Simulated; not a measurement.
# CaV2O6 (C2/m): the host for defect calculations

Before any defect goes in: CaV2O6 (C2/m) at rest, and how it screens a charge.

Main program and level: unnamed code; plane-wave PAW DFT, PBEsol; relaxation of the host's cell and atoms; PAW set soft_1, in the first sound run; inputs show where later runs differ.

**1. The starting structure**

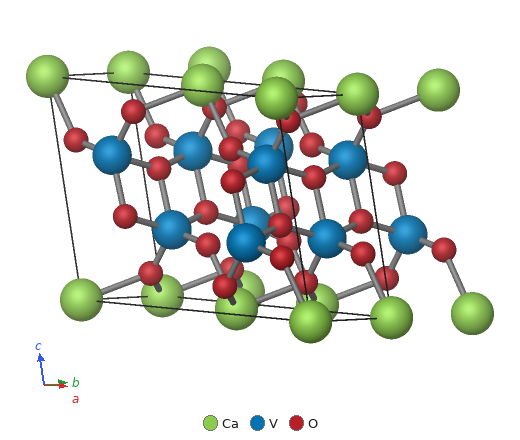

The starting structure, seen from a free direction (calcium green, vanadium blue, oxygen red). 1×2×1 cells are drawn. This picture shows the conventional cell, with its axes. Some periodic images of atoms are drawn too.

**2. Host cell relaxation**

Lattice and positions are set free, within the symmetry that the program keeps.

The input, cell/input.yaml:

```yaml
crystal:
  lattice:
    - [5.0263063, -1.8216729, 0.0]
    - [5.0263063, 1.8216729, 0.0]
    - [-1.7325723, 0.0, 6.9245936]
  atoms:
    - { symbol: Ca, position: [0.0, 0.0, 0.0] }
    - { symbol: V, position: [0.23270915, 0.23270915, 0.6695338] }
    - { symbol: V, position: [0.76729085, 0.76729085, 0.3304662] }
    - { symbol: O, position: [0.7501501, 0.7501501, 0.60223646] }
    - { symbol: O, position: [0.2498499, 0.2498499, 0.39776354] }
    - { symbol: O, position: [0.35668903, 0.35668903, 0.8768893] }
    - { symbol: O, position: [0.08318355, 0.08318355, 0.72296589] }
    - { symbol: O, position: [0.64331097, 0.64331097, 0.1231107] }
    - { symbol: O, position: [0.91681645, 0.91681645, 0.27703411] }
basis:
  ecutwfc: 420
  xc_grid: 2
hamiltonian:
  xc: pbesol
  pseudopotentials: { kind: paw, paw: { folder: soft_1 }, xc_functional: pbe }
kpoints:
  mp_grid: { grid: [8, 8, 4] }
scf:
  occupations: { method: fixed }
  max_iter: 100
relax:
  f_tol: 0.005
  max_steps: 60
  cell: {}
output:
  forces: true
  stress: true
checkpoint:
  write: "../cell.run"
  compress: false
  write_wavefunctions: false
  write_every: 100000
```

Launch:

```console
dft run input.yaml --threads 8 --pin off --max-ram 17899MiB --backend cpu --events-out ev --progress --plain --runs-dir out
```

Numbers of over 12 decimals in the logs are rounded to 6 here.

Output:

```text
[... repeated set-up lines and file paths are left out, and long positions are rounded to six places ...]
Engine: dft, aarch64-unknown-linux-gnu
Pseudopotentials: kind: paw
Pseudopotential: Ca, paw, valence charge 10, recommended cutoff 420 eV (normal), soft_1/Ca.paw
Pseudopotential: V, paw, valence charge 13, recommended cutoff 420 eV (normal), soft_1/V.paw
Pseudopotential: O, paw, valence charge 6, recommended cutoff 420 eV (normal), soft_1/O.paw
Functional definition: PBEsol
  exchange = pbesol_x
  correlation = pbesol_c
Crystal: 9 atoms, lattice volume = 126.807 Å³
Basis set: ecut = 420 eV, 2463 PW (Γ), exchange–correlation on 72×72×96 points (8 copies of the dense FFT grid, shifted against one another)
Bands: 45, of which v1, the nominal top of the filled ones, is band 36 counted from 1 (35 counted from 0)
Symmetry: 4 space group operations
Space group: C2/m (ITA 12), of the structure as read, at distance tolerance 5.0e-5 Å
k-points: 78 of 256
Non-local potential: Ca, projectors of the file, l = 0: 3, l = 1: 2, l = 2: 2
Non-local potential: V, projectors of the file, l = 0: 3, l = 1: 2, l = 2: 3, l = 3: 1
Non-local potential: O, projectors of the file, l = 0: 2, l = 1: 2, l = 2: 1
PAW form: soft (Blöchl's): semilocal exchange-correlation on the pseudo side does not see the compensation charge
PAW frozen core: Ca, regenerated for the run's functional, and the local potential with it (the file was generated under x = pbe(κ = 0.804, μ = 0.219515), c = pbe(β = 0.066725))
PAW frozen core: V, regenerated for the run's functional, and the local potential with it (the file was generated under x = pbe(κ = 0.804, μ = 0.219515), c = pbe(β = 0.066725))
PAW frozen core: O, regenerated for the run's functional, and the local potential with it (the file was generated under x = pbe(κ = 0.804, μ = 0.219515), c = pbe(β = 0.066725))
PAW one-centre angular grid: Ca, 110 points (default); XC on 64 Gauss nodes
PAW one-centre angular grid: V, 590 points (default); XC on 64 Gauss nodes
PAW one-centre angular grid: O, 110 points (default); XC on 64 Gauss nodes
Initial density: superposition of atomic densities (chi_scale 0.1, normalization cell, long waves kept (reshape's long-wave potential 0.18 eV rms))
Initial wavefunctions: pseudopotential atomic-orbital guess
Functional: x = pbesol(κ = 0.804, μ = 0.123457), c = pbesol(β = 0.046)
SCF iter   1: F=—  HF=-10940.022171 eV  |F-HF|=—  |Δ(HF+E_count)|=         —  Δρ=6.37e-2  dr2=7.14e0  ethr=3.10e-3  ⟨swp⟩=5.3  Hψ=11942  notcnv=0  defer=490
preconditioner: auto → Resta (q_TF=auto, 2.483 Å⁻¹)  ε∞=5.4  [insulator: Δε(μ)=2.274 eV  Ē_g=11.544 eV  n_scr=30 (ndim 8)  ℏωp=24.2 eV  f_vac=0.033  ε∞_Penn≈5.4]
SCF iter   2: F=—  HF=-10938.594452 eV  |F-HF|=—  |Δ(HF+E_count)|=    1.43e0  Δρ=3.99e-2  dr2=2.55e0  ethr=3.10e-3  ⟨swp⟩=2.4  Hψ=7347  notcnv=0  defer=374
SCF iter   3: F=—  HF=-10938.266921 eV  |F-HF|=—  |Δ(HF+E_count)|=   3.28e-1  Δρ=4.04e-2  dr2=2.60e0  ethr=3.10e-3  ⟨swp⟩=2.7  Hψ=5485  notcnv=0  defer=370
automatic band count: iteration 3 solves 44 bands in place of 45: the levels show a gap, and the empty bands left out lie too high to hold charge; the band table lists the bands solved (type scf.n_extra_bands for more)
SCF iter   4: F=—  HF=-10937.986171 eV  |F-HF|=—  |Δ(HF+E_count)|=   2.81e-1  Δρ=2.27e-2  dr2=8.79e-1  ethr=3.10e-3  ⟨swp⟩=2.5  Hψ=5934  notcnv=0  defer=198
SCF iter   5: F=—  HF=-10937.886929 eV  |F-HF|=—  |Δ(HF+E_count)|=   9.92e-2  Δρ=6.34e-3  dr2=5.74e-2  ethr=1.22e-3  ⟨swp⟩=2.0  Hψ=4681  notcnv=0  defer=310
automatic band count: iteration 5 solves 43 bands in place of 44: the levels show a gap, and the empty bands left out lie too high to hold charge; the band table lists the bands solved (type scf.n_extra_bands for more)
SCF iter   6: F=—  HF=-10937.901705 eV  |F-HF|=—  |Δ(HF+E_count)|=   1.48e-2  Δρ=2.33e-3  dr2=9.12e-3  ethr=7.98e-5  ⟨swp⟩=2.0  Hψ=4812  notcnv=0  defer=390
SCF iter   7: F=—  HF=-10937.906376 eV  |F-HF|=—  |Δ(HF+E_count)|=   4.67e-3  Δρ=1.60e-3  dr2=3.20e-3  ethr=1.27e-5  ⟨swp⟩=2.0  Hψ=5259  notcnv=0  defer=390
SCF iter   8: F=—  HF=-10937.908113 eV  |F-HF|=—  |Δ(HF+E_count)|=   1.74e-3  Δρ=6.89e-4  dr2=7.68e-4  ethr=4.44e-6  ⟨swp⟩=2.0  Hψ=5679  notcnv=0  defer=390
SCF iter   9: F=—  HF=-10937.908891 eV  |F-HF|=—  |Δ(HF+E_count)|=   7.78e-4  Δρ=1.63e-4  dr2=4.66e-5  ethr=1.07e-6  ⟨swp⟩=2.0  Hψ=4750  notcnv=0  defer=178
automatic band count: iteration 9 solves 42 bands in place of 43: the levels show a gap, and the empty bands left out lie too high to hold charge; the band table lists the bands solved (type scf.n_extra_bands for more)
SCF iter  10: F=—  HF=-10937.908999 eV  |F-HF|=—  |Δ(HF+E_count)|=   1.08e-4  Δρ=6.31e-5  dr2=8.64e-6  ethr=6.48e-8  ⟨swp⟩=2.0  Hψ=4693  notcnv=0  defer=53
SCF iter  11: F=—  HF=-10937.909019 eV  |F-HF|=—  |Δ(HF+E_count)|=   2.00e-5  Δρ=3.90e-5  dr2=2.15e-6  ethr=1.20e-8  ⟨swp⟩=2.0  Hψ=4915  notcnv=0  defer=73
SCF iter  12: F=—  HF=-10937.909020 eV  |F-HF|=—  |Δ(HF+E_count)|=   1.26e-6  Δρ=6.10e-5  dr2=5.01e-6  ethr=2.98e-9  ⟨swp⟩=2.0  Hψ=4936  notcnv=0  defer=75  recentre
SCF iter  13: F=—  HF=-10937.909020 eV  |F-HF|=—  |Δ(HF+E_count)|=   5.38e-7  Δρ=1.12e-5  dr2=2.15e-7  ethr=2.98e-9  ⟨swp⟩=2.0  Hψ=4858  notcnv=0  defer=75
SCF iter  14: F=-10937.909020 eV  HF=-10937.909020 eV  |F-HF|=2.91e-9  |Δ(HF+E_count)|=   1.01e-7  Δρ=4.27e-6  dr2=2.83e-8  ethr=1.39e-10  ⟨swp⟩=4.0  Hψ=10590  notcnv=0
SCF 1 converged in 14 iterations: F = -10937.909020 eV  dr2 = 2.83e-8
  greatest PAW one-centre occupation: 1.000 electrons in one spin orbital (limit 2), on the V atom at site 2 (counted from 0), in its partial waves of l = 0
relax step   1: F+E_penalty+E_count = -10937.90901968 eV  Δ(F+E_penalty+E_count) = +0.000e0 eV  max|allowed force component| = 5.522e-1 eV/Å  Δτ_max = 0.0000 Å  P = -2.462 GPa  Ω = 126.807 Å³  (14 SCF iters, dr2 threshold 1.00e-7 eV, accepted)
[... the SCF cycles and remarks between the steps are left out from here to the last step ...]
relax step   2: F+E_penalty+E_count = -10937.93059664 eV  Δ(F+E_penalty+E_count) = -2.158e-2 eV  max|allowed force component| = 2.739e-1 eV/Å  Δτ_max = 0.0345 Å  P = -0.784 GPa  Ω = 126.037 Å³  energy of the carried Pulay correction = +2.045e-3 eV  (8 SCF iters, dr2 threshold 9.00e-7 eV, accepted)
relax step   3: F+E_penalty+E_count = -10937.93529395 eV  Δ(F+E_penalty+E_count) = -4.697e-3 eV  max|allowed force component| = 3.442e-2 eV/Å  Δτ_max = 0.0422 Å  P = +0.187 GPa  Ω = 126.682 Å³  energy of the carried Pulay correction = +3.306e-4 eV  (8 SCF iters, dr2 threshold 9.00e-7 eV, accepted)
[...]
relax step   8: F+E_penalty+E_count = -10937.93278731 eV  Δ(F+E_penalty+E_count) = -1.773e-4 eV  max|allowed force component| = 9.637e-3 eV/Å  Δτ_max = 0.0047 Å  P = +0.023 GPa  Ω = 129.122 Å³  energy of the carried Pulay correction = -6.070e-3 eV  (8 SCF iters, dr2 threshold 2.01e-8 eV, accepted)
relax step   9: F+E_penalty+E_count = -10937.93284960 eV  Δ(F+E_penalty+E_count) = -6.229e-5 eV  max|allowed force component| = 9.119e-3 eV/Å  Δτ_max = 0.0019 Å  P = -0.028 GPa  Ω = 129.103 Å³  energy of the carried Pulay correction = -6.021e-3 eV  (8 SCF iters, dr2 threshold 1.15e-8 eV, accepted)
relax step  10: F+E_penalty+E_count = -10937.93294532 eV  Δ(F+E_penalty+E_count) = -9.572e-5 eV  max|allowed force component| = 3.506e-3 eV/Å  Δτ_max = 0.0016 Å  P = +0.001 GPa  Ω = 129.072 Å³  energy of the carried Pulay correction = -5.939e-3 eV  (7 SCF iters, dr2 threshold 5.20e-9 eV, accepted)
relax step  11: F+E_penalty+E_count = -10937.94058833 eV  Δ(F+E_penalty+E_count) = -7.643e-3 eV  max|allowed force component| = 3.612e-3 eV/Å  Δτ_max = 0.0000 Å  P = +0.099 GPa  Ω = 129.072 Å³  stress off target by 2.19e-1 GPa  SCF on the basis re-selected at this cell (its energy is not comparable with the rows above)  (9 SCF iters)
relax step  12: F+E_penalty+E_count = -10937.93905537 eV  Δ(F+E_penalty+E_count) = +1.533e-3 eV  max|allowed force component| = 2.069e-2 eV/Å  Δτ_max = 0.0266 Å  P = -0.072 GPa  Ω = 129.964 Å³  energy of the carried Pulay correction = -2.327e-3 eV  (9 SCF iters, dr2 threshold 1.20e-7 eV, accepted)
relax step  13: F+E_penalty+E_count = -10937.93733577 eV  Δ(F+E_penalty+E_count) = +1.720e-3 eV  max|allowed force component| = 1.370e-2 eV/Å  Δτ_max = 0.0363 Å  P = -0.014 GPa  Ω = 130.744 Å³  energy of the carried Pulay correction = -4.431e-3 eV  (9 SCF iters, dr2 threshold 3.13e-8 eV, accepted)
relax step  14: F+E_penalty+E_count = -10937.93706415 eV  Δ(F+E_penalty+E_count) = +2.716e-4 eV  max|allowed force component| = 7.270e-3 eV/Å  Δτ_max = 0.0044 Å  P = +0.015 GPa  Ω = 130.854 Å³  energy of the carried Pulay correction = -4.739e-3 eV  (8 SCF iters, dr2 threshold 1.17e-8 eV, accepted)
relax step  15: F+E_penalty+E_count = -10937.93702408 eV  Δ(F+E_penalty+E_count) = +4.008e-5 eV  max|allowed force component| = 1.972e-3 eV/Å  Δτ_max = 0.0008 Å  P = -0.010 GPa  Ω = 130.870 Å³  energy of the carried Pulay correction = -4.783e-3 eV  (7 SCF iters, dr2 threshold 3.30e-9 eV, accepted)
relax step  16: F+E_penalty+E_count = -10937.94233762 eV  Δ(F+E_penalty+E_count) = -5.314e-3 eV  max|allowed force component| = 2.080e-3 eV/Å  Δτ_max = 0.0000 Å  P = +0.017 GPa  Ω = 130.870 Å³  stress off target by 7.88e-2 GPa  SCF on the basis re-selected at this cell (its energy is not comparable with the rows above)  (9 SCF iters)
relax step  17: F+E_penalty+E_count = -10937.94079891 eV  Δ(F+E_penalty+E_count) = +1.539e-3 eV  max|allowed force component| = 3.992e-3 eV/Å  Δτ_max = 0.0264 Å  P = -0.020 GPa  Ω = 131.559 Å³  energy of the carried Pulay correction = -1.774e-3 eV  (9 SCF iters, dr2 threshold 1.55e-8 eV, accepted)
relax step  18: F+E_penalty+E_count = -10937.94032853 eV  Δ(F+E_penalty+E_count) = +4.704e-4 eV  max|allowed force component| = 2.502e-3 eV/Å  Δτ_max = 0.0090 Å  P = -0.004 GPa  Ω = 131.743 Å³  energy of the carried Pulay correction = -2.263e-3 eV  (11 SCF iters, accepted)
iter 1 solved again at ethr=6.66e-8 eV; its pass at ethr=3.10e-3 eV (dr2=4.79e-5 eV) is discarded
SCF iter   1: F=—  HF=-10937.940989 eV  |F-HF|=—  |Δ(HF+E_count)|=         —  Δρ=2.11e-4  dr2=1.82e-6  ethr=6.66e-8  ⟨swp⟩=3.6  Hψ=20556  notcnv=0  defer=546
SCF iter   2: F=—  HF=-10937.942283 eV  |F-HF|=—  |Δ(HF+E_count)|=   1.29e-3  Δρ=1.07e-4  dr2=8.16e-7  ethr=2.52e-9  ⟨swp⟩=2.0  Hψ=5110  notcnv=0  defer=329
SCF iter   3: F=—  HF=-10937.942656 eV  |F-HF|=—  |Δ(HF+E_count)|=   3.73e-4  Δρ=4.79e-5  dr2=1.00e-6  ethr=1.13e-9  ⟨swp⟩=2.0  Hψ=4752  notcnv=0  defer=332
SCF iter   4: F=—  HF=-10937.942720 eV  |F-HF|=—  |Δ(HF+E_count)|=   6.42e-5  Δρ=8.94e-6  dr2=1.85e-8  ethr=1.13e-9  ⟨swp⟩=2.0  Hψ=4410  notcnv=0  defer=332
SCF iter   5: F=—  HF=-10937.942723 eV  |F-HF|=—  |Δ(HF+E_count)|=   2.65e-6  Δρ=1.44e-6  dr2=2.34e-9  ethr=2.57e-11  ⟨swp⟩=2.0  Hψ=4659  notcnv=0  defer=332
SCF iter   6: F=—  HF=-10937.942723 eV  |F-HF|=—  |Δ(HF+E_count)|=   7.27e-9  Δρ=5.78e-7  dr2=4.98e-10  ethr=3.26e-12  ⟨swp⟩=2.0  Hψ=4618  notcnv=0  defer=332
SCF iter   7: F=—  HF=-10937.942723 eV  |F-HF|=—  |Δ(HF+E_count)|=   1.33e-9  Δρ=2.66e-7  dr2=1.36e-10  ethr=1.00e-12  ⟨swp⟩=2.0  Hψ=4510  notcnv=0  defer=332
SCF iter   8: F=-10937.942723 eV  HF=-10937.942723 eV  |F-HF|=3.46e-11  |Δ(HF+E_count)|=  1.09e-11  Δρ=1.62e-7  dr2=4.28e-11  ethr=1.00e-12  ⟨swp⟩=4.0  Hψ=10618  notcnv=0
SCF 19 converged in 8 iterations: F = -10937.942723 eV  dr2 = 4.28e-11
relax step  19: F+E_penalty+E_count = -10937.94272295 eV  Δ(F+E_penalty+E_count) = -2.394e-3 eV  max|allowed force component| = 2.482e-3 eV/Å  Δτ_max = 0.0000 Å  P = +0.001 GPa  Ω = 131.743 Å³  stress off target by 3.00e-2 GPa  SCF on the basis re-selected at this cell (its energy is not comparable with the rows above)  (8 SCF iters)
basis re-selected at this cell: Δ(F+E_penalty+E_count) = -2.394e-3 eV, ΔP = +0.005 GPa vs the last step (what re-selecting the basis moved, of the pressure what is left beyond the Pulay correction that the steps carried, after the strain that the cell walked [...]
SCF converged after 8 iterations
Free energy (F): -10937.942723 eV
Harris-Foulkes:  -10937.942723 eV  (|F-HF|=3.46e-11)
Internal energy: -10937.942723 eV  (E = F + TS)
E sigma→0 (E₀):  -10937.942723 eV
Fermi energy:    3.579361 eV
--- Per-component energies (eV) ---
  E_band       = -897.572036
  E_kinetic    = 1848.057441
  E_local      = -7485.151733  (includes V_loc(G=0)·N_el)
  E_nonlocal   = 565.467903
  E_hartree    = 2955.669373
  E_xc         = -777.253018
  E_vxc        = -989.547024  (∫ρ·V_xc dr)
  E_paw        = -3977.828789  (= ΣΔE_a)
  E_vpaw       = -747.744580  (= ΣTr[D̂ρ^β])
  E_aug_tail   = 0.007026  (compensation charges beyond the density's cutoff)
  E_ewald      = -4067.540805
  E_core_change = 0.629881  (= ΣΔE_core)
  E_smearing   = -0.000000  (= −TS)
  E_closure    = -0.000000  (closes the sum)
  Σ components = -10937.942723   (vs F -10937.942723, Δ=0.00e0)
--- Forces (eV/Å), atoms counted from 1 ---
  atom   1  Ca     0.00000000     0.00000000     0.00000000
  atom   2  V      0.00231507     0.00000000    -0.00248180
  atom   3  V     -0.00231507    -0.00000000     0.00248180
  atom   4  O     -0.00064322    -0.00000000    -0.00034606
  atom   5  O      0.00064322     0.00000000     0.00034606
  atom   6  O     -0.00205948    -0.00000000    -0.00087569
  atom   7  O      0.00092619     0.00000000     0.00022866
  atom   8  O      0.00205948     0.00000000     0.00087569
  atom   9  O     -0.00092619    -0.00000000    -0.00022866
  max |Σ_I F_I| component: 1.08e-19 eV/Å
--- Stress (GPa, compression-positive) ---
        0.022794       0.000000       0.016837
        0.000000      -0.010314       0.000000
        0.016837       0.000000      -0.009592
  P = ⅓ Tr σ = 0.0010 GPa (0.010 kbar)
--- Relaxed structure (16 steps of the walk, 15 accepted, 3 SCFs on fresh bases) ---
  F+E_penalty+E_count = -10937.94272295 eV   max|allowed force component| = 2.482e-3 eV/Å   (the final SCF, on the basis selected at the relaxed cell)
  cell:  # Å, volume = 131.7434 Å³
    - [5.197052, -1.808699, 0.105247]
    - [5.197052, 1.808699, 0.105247]
    - [-1.646433, 0, 6.974357]
  atoms:
    - { symbol: Ca, position: [0, 0, 0] }
    - { symbol: V, position: [0.245215, 0.245215, 0.674776] }
    - { symbol: V, position: [0.754785, 0.754785, 0.325224] }
    - { symbol: O, position: [0.759356, 0.759356, 0.603672] }
    - { symbol: O, position: [0.240644, 0.240644, 0.396328] }
    - { symbol: O, position: [0.371118, 0.371118, 0.864884] }
    - { symbol: O, position: [0.107887, 0.107887, 0.748533] }
    - { symbol: O, position: [0.628882, 0.628882, 0.135116] }
    - { symbol: O, position: [0.892113, 0.892113, 0.251467] }
```

Elapsed: 49 s, on 8 threads of Arm Neoverse V2, shared host; peak memory 0.84 GiB.

Relaxation path:

```csv
step,energy less that of the first step (eV),largest force component (eV/Å),pressure (GPa),volume (Å³)
1,0.0000,0.5522,-2.46,126.81
2,-0.0216,0.2739,-0.78,126.04
3,-0.0263,0.0344,0.19,126.68
4,-0.0258,0.0424,0.16,127.69
5,-0.0240,0.0223,0.01,128.84
6,0.0274,0.6662,0.29,128.30
7,-0.0236,0.0179,0.02,129.16
8,-0.0238,0.0096,0.02,129.12
9,-0.0238,0.0091,-0.03,129.10
10,-0.0239,0.0035,0.00,129.07
11,-0.0316,0.0036,0.10,129.07
12,-0.0300,0.0207,-0.07,129.96
13,-0.0283,0.0137,-0.01,130.74
14,-0.0280,0.0073,0.01,130.85
15,-0.0280,0.0020,-0.01,130.87
16,-0.0333,0.0021,0.02,130.87
17,-0.0318,0.0040,-0.02,131.56
18,-0.0313,0.0025,0.00,131.74
19*,-0.0337,0.0025,0.00,131.74
```

Relaxation steps marked * repeat the geometry before them on a plane-wave basis chosen anew for their cell, so energy and pressure can jump there. The log counts 3 steps on a newly chosen plane-wave basis, not all of them marked here; energy and pressure can jump at such steps. Relaxation step 6 was tried and not accepted.

Forces are held to the 4 operations that the run works with; a distortion that breaks them can't arise in this run.

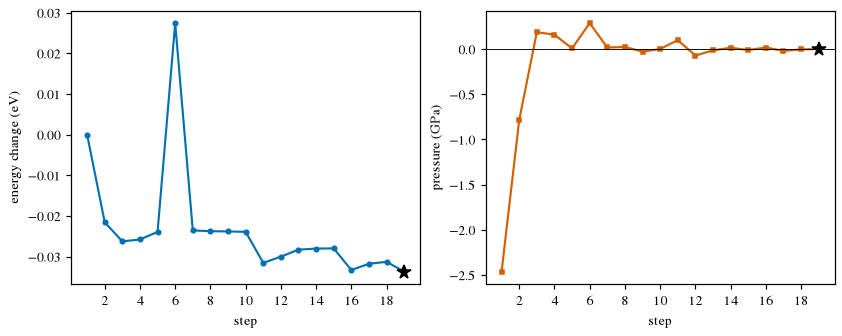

Energy and pressure along the relaxation. Stars mark steps on a basis chosen anew.

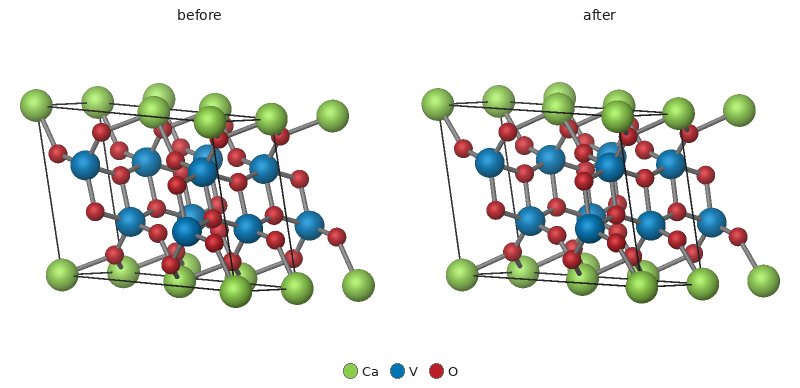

The structure before and after the relaxation, drawn at the same scale.

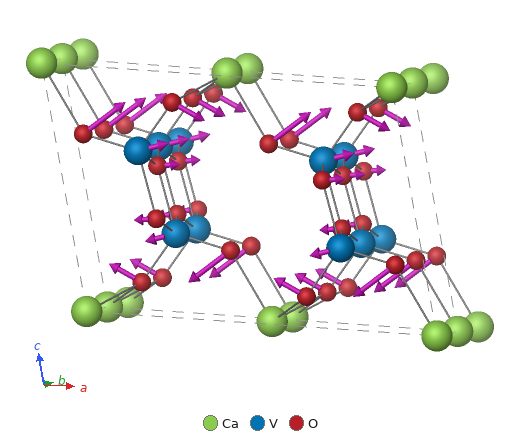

Displacements in the relaxation, exaggerated, measured against the changing cell; the longest in the cell stands for 0.28 Å. 1×2×1 conventional cells are drawn. Some periodic images of atoms are drawn too.

```csv
cell as run,before,after,change
a (Å),5.346,5.504,+2.9 %
b (Å),5.346,5.504,+2.9 %
c (Å),7.138,7.166,+0.4 %
α (°),103.19,101.44,-1.7 %
β (°),103.19,101.44,-1.7 %
γ (°),39.84,38.37,-3.7 %
volume (Å³/atom),14.09,14.64,+3.9 %
```

The atoms that moved most (Å, as changes of fractional coordinates times the final cell):

```csv
atom,dx,dy,dz,length
O9,-0.215,0.000,-0.184,0.282
O7,0.215,0.000,0.184,0.282
O6,0.170,0.000,-0.081,0.188
O8,-0.170,0.000,0.081,0.188
V3,-0.121,0.000,-0.039,0.128
V2,0.121,0.000,0.039,0.128
O4,0.093,0.000,0.012,0.094
O5,-0.093,0.000,-0.012,0.094
```

This step gave:

```yaml
pressure: 9.63e-4 GPa
```

The relaxation ends with a largest force component of 0.0025 eV/Å and a pressure of 0.00 GPa.

(Continued in part 2 of 4.)

[Logs are printed without paths, hosts, clocks, repeated set-up lines and the standing remarks that a program may print on its own settings, such as how far it seeks lower states.]

[Hosts, paths, dates, database ids (printed as entryN), source tags and the programs' standing remarks are cut or masked in the printed files.]

[Runs of the host that timed out are not shown.]

[For some hosts the program warned that the k-mesh of the response run may be too coarse for force constants and the static dielectric constant; such warnings are not always shown.]
